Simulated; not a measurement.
# A hop: V_F in BaPdF₄

An F vacancy in BaPdF₄ (I4/mcm), in a supercell of 48 atoms with charge +1. A path for an F atom between two relaxed sites was found by the nudged elastic band method with three images, the highest of which climbs to the saddle (r²SCAN). Points are images; the line only guides the eye.

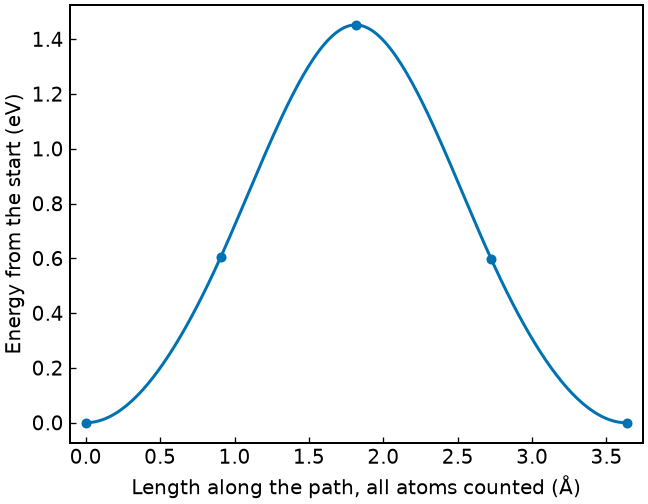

The barrier is 1.45 eV, the same both ways to within 0.01 eV. At the highest image the moving F atom is 2.38 Å from its nearest neighbour, a Ba atom, against 2.00 Å from a Pd atom at the start. With an assumed attempt frequency of 10¹³ per second, that means about 6.3 hops per second at 600 K. Charged cells stand in a uniform background. Whether BaPdF₄ takes this structure at room conditions isn't tested here.

Unless a measurement is named, the values are calculated.

Run time: 2.8 min on 4 threads of Intel Xeon Platinum 8488C (Sapphire Rapids), shared host (nudged elastic band, r2SCAN, Ba8Pd8F31, 47 atoms, charge +1, k-mesh 1×1×1, cutoff 500 eV).
